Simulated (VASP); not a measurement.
# Mesh, vacuum, cutoff and functional for the (0 0 1) face of NbAs, part 6 of 6

How far does the level below the vacuum of the (0 0 1) face of NbAs depend on the numerical settings, and how far on the functional? The start is a cell from a database of measured crystal structures.

VASP 6.6.1, plane waves and PAW; the level of theory is named at each step.

So far, highest filled level below the vacuum (eV): step 2 (the base run, PBE) 4.01; step 12 (a lower cutoff, ENCUT 280, PBE) 4.01; step 13 (another smearing width, SIGMA 0.02, PBE) 4.00; step 14 (another smearing width, SIGMA 0.4, PBE) 3.98; step 16 (another level, functional LDA, disp none) 4.29.

**20. Another level, functional r2SCAN, disp none**

This step: r2SCAN; plane waves and PAW (As, Nb_pv) (VASP 6.6.1).

File INCAR:

```
SYSTEM = NbAs
PREC = Normal
ENCUT = 350
EDIFF = 1E-06
NELM = 120
ISMEAR = 0
SIGMA = 0.05
LREAL = .FALSE.
ALGO = Normal
METAGGA = R2SCAN
LASPH = .TRUE.
NBANDS = 40
LORBIT = 11
LWAVE = .FALSE.
LCHARG = .FALSE.
KPAR = 4
IDIPOL = 3
LDIPOL = .TRUE.
DIPOL = 0.5 0.5 0.5
LVHAR = .TRUE.
LVACPOTAV = .TRUE.
```

File POSCAR:

```
NbAs
1.0
    3.4517000000      0.0000000000      0.0000000000
    0.0000000000      3.4517000000      0.0000000000
    0.0000000000      0.0000000000     24.7411200000
As Nb
4 4
Direct
    0.0000000000      0.0000000000      0.3031390700
    0.5000000000      0.0000000000      0.4211612100
    0.5000000000      0.5000000000      0.5391833500
    0.0000000000      0.5000000000      0.6572054900
    0.5000000000      0.5000000000      0.3427945100
    0.0000000000      0.5000000000      0.4608166500
    0.0000000000      0.0000000000      0.5788387900
    0.5000000000      0.0000000000      0.6968609300
```

File KPOINTS:

```
Automatic mesh
0
Gamma
8 8 1
0 0 0
```

Potentials, in the order of the species: As and Nb_pv (PBE family, release 64).

On the command line:

```
> mpirun -np 4 vasp_std
```

What it wrote:

```text
[banner, memory and clock lines left out]
running    4 mpi-ranks, on    1 nodes
[...]
[... a notice as in an earlier step ...]

 LDA part: xc-table for (None), standard interpolation
 POSCAR, INCAR and KPOINTS ok, starting setup
[...]
entering main loop
       N       E                     dE             d eps       ncg     rms          rms(c)
DAV:   1     0.432604021462E+03    0.43260E+03   -0.26025E+04  2464   0.107E+03
DAV:   2    -0.132246463609E+03   -0.56485E+03   -0.54745E+03  2656   0.541E+02
DAV:   3    -0.177801401267E+03   -0.45555E+02   -0.43994E+02  3184   0.136E+02
DAV:   4    -0.179488723562E+03   -0.16873E+01   -0.16350E+01  3016   0.253E+01
[...]
DAV:  46    -0.160698644753E+03   -0.82934E-05   -0.23210E-06  1800   0.105E-02    0.785E-03
DAV:  47    -0.160698643466E+03    0.12870E-05   -0.29555E-06  1816   0.124E-02    0.460E-03
DAV:  48    -0.160698644348E+03   -0.88197E-06   -0.16874E-06  1784   0.982E-03
 [... a notice as in an earlier step ...]

   1 F= -.16069864E+03 E0= -.16069594E+03  d E =-.540910E-02
```

The job ended after 1.8 min (4 MPI ranks of Intel Xeon 6975P-C (Granite Rapids), shared host; peak memory 1.1 GiB; 7.2 min of CPU time).

OUTCAR, selected parts (step 20):

```text
  Total       -1.7046782     -0.8620818      1.5544667      0.0000000      0.0000000      0.0000000
  in kB       -9.2654719     -4.6856907      8.4490246      0.0000000      0.0000000      0.0000000
  external PRESSURE =      -1.8340460 kB  Pullay stress =       0.0000000 kB

 POSITION                                       TOTAL-FORCE (eV/Angst)
 -----------------------------------------------------------------------------------
      0.00000      0.00000      7.50000         0.000000      0.000000     -0.230180
      1.72585      0.00000     10.42000         0.000000      0.000000      0.174043
      1.72585      1.72585     13.34000         0.000000      0.000000      0.113961
      0.00000      1.72585     16.26000         0.000000      0.000000      1.141134
      1.72585      1.72585      8.48112         0.000000      0.000000     -0.263078
      0.00000      1.72585     11.40112         0.000000      0.000000     -0.018001
      0.00000      0.00000     14.32112         0.000000      0.000000      0.071624
      1.72585      0.00000     17.24112         0.000000      0.000000     -0.989504
 -----------------------------------------------------------------------------------
    total drift:                                0.000000      0.000000     -0.005730

  FREE ENERGIE OF THE ION-ELECTRON SYSTEM (eV)
  ---------------------------------------------------
  free  energy   TOTEN  =      -160.6986443476 eV

  energy  without entropy=     -160.6932352450  energy(sigma->0) =     -160.69593980

[... 2 parts as in an earlier step ...]

[... 1 further part left out ...]
[key lines of the parts left out:]
E-fermi :   0.5985
```

Against the base run its depth below the vacuum changes by +0.08 eV.

**21. The series together**

Times are for 4 MPI ranks of Intel Xeon 6975P-C (Granite Rapids), shared host. The series side by side:

| no. | functional | highest filled level below the vacuum (eV) | time | memory (GiB) |
| --- | --- | --- | --- | --- |
| 1 | LDA | 4.286 | 49 s | 0.99 |
| 2 | PBEsol | 4.073 | 44 s | 1.1 |
| 3 | RPBE | 3.832 | 53 s | 1.1 |
| 4 | optB88-vdW | 4.362 | 2.3 min | 1.9 |
| 5 | r2SCAN | 4.085 | 1.8 min | 1.1 |

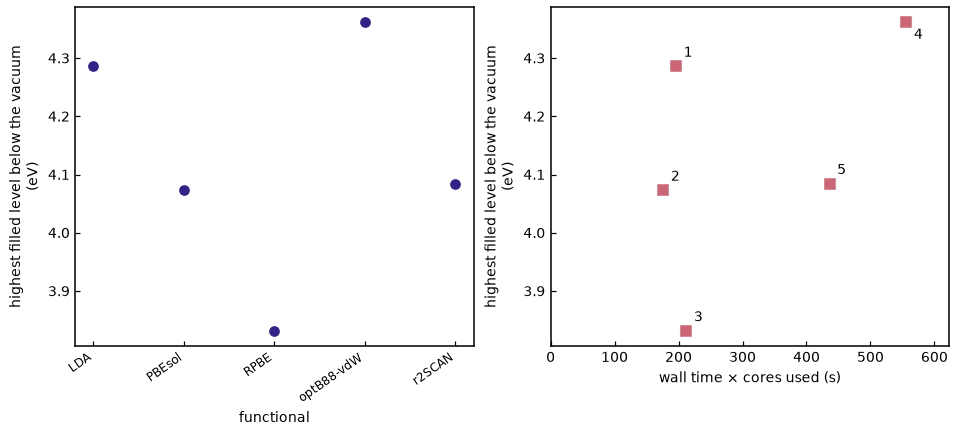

The series as plots; the last panel sets the first result against cost, with the runs numbered as in the table.

**22. All runs together**

This step: slab, study of settings, base PBE; plane waves and PAW (VASP 6.6.1).

This step runs nothing: it gathers the runs above.

This step gave:

| Item | Value |
| --- | --- |
| highest filled level below the vacuum | 4.006 eV |

Energies of other functionals are not comparable and are left out. All runs:

| change from the base run | level below the vacuum (eV) | shift (eV) | energy change (meV/atom) | core seconds |
| --- | --- | --- | --- | --- |
| base | 4.006 | 0 | 0 | 156 |
| mesh 3 x 3 | 4.352 | 0.346 | 40.6 | 46.4 |
| mesh 5 x 5 | 3.893 | -0.113 | 6.4 | 77.6 |
| mesh 12 x 12 | 4.09 | 0.084 | 0.4 | 276 |
| vacuum 5 A | - | - | -1.2 | 100 |
| vacuum 8 A | - | - | 0.4 | 104 |
| vacuum 24 A | 4.022 | 0.015 | 0.1 | 312 |
| cutoff 210 eV | 4.004 | -0.002 | 15.5 | 76.8 |
| cutoff 280 eV | 4.009 | 0.003 | 6.4 | 140 |
| smearing 0.02 eV | 3.997 | -0.009 | 0.2 | 288 |
| smearing 0.4 eV | 3.976 | -0.03 | -0.1 | 204 |
| LDA | 4.286 | 0.28 | - | 196 |
| PBEsol | 4.073 | 0.067 | - | 176 |
| RPBE | 3.832 | -0.174 | - | 212 |
| optB88-vdW | 4.362 | 0.355 | - | 556 |
| r2SCAN | 4.085 | 0.078 | - | 436 |

**23. What came out**

| Quantity | Value |
| --- | --- |
| highest filled level below the vacuum | 4.01 eV |

**Reading.** The base run puts the highest filled level 4.01 eV below the vacuum at the upper face. Among the meshes tried the largest shift is 0.35 eV (mesh 3 x 3, at 0.30 times the cost). Among the vacuum widths the largest shift is 0.01 eV (vacuum 24 A, at 2 times the cost). The lower cutoffs shift it by about 0.01 eV or less. Among the smearing widths the largest shift is -0.03 eV (smearing 0.4 eV, at 1.3 times the cost). With vacuum 5 A and vacuum 8 A no flat vacuum forms, so no level is given there, and the line on vacuum widths holds for the others alone. The densest mesh still moves the level by 0.08 eV, so the base mesh is converged no better than that. The functionals span 0.53 eV, from RPBE to optB88-vdW. Where the program printed no vacuum level, the number is read from the planar average about a third of the way across the gap. The program warns that it found no field-free region at its default tolerance, also in runs whose level could not be checked against a flat part of the potential; that adds doubt to those levels. The thickness of the slab was not varied, and the small cell can't reconstruct. Costs come from a shared host, and the base run also writes a finer density of states, so small ratios mean little. All runs hold the atoms as cut and share one family of PAW data sets, so relaxation and each functional's own lattice are left out.

[Lines on the potential files, build, host, timing and source positions are cut from VASP's logs without a mark.]

[Logs are printed without paths, hosts, clocks, repeated set-up lines and the standing remarks that a program may print on its own settings, such as how far it seeks lower states.]

[Hosts, paths, dates, database ids (printed as entryN), source tags and the programs' standing remarks are cut or masked in the printed files.]

[Runs that stopped without an error message from VASP are left out.]

[In band tables of VASP the shares of atoms and orbitals are scaled to a sum of 1 inside the atoms' spheres.]
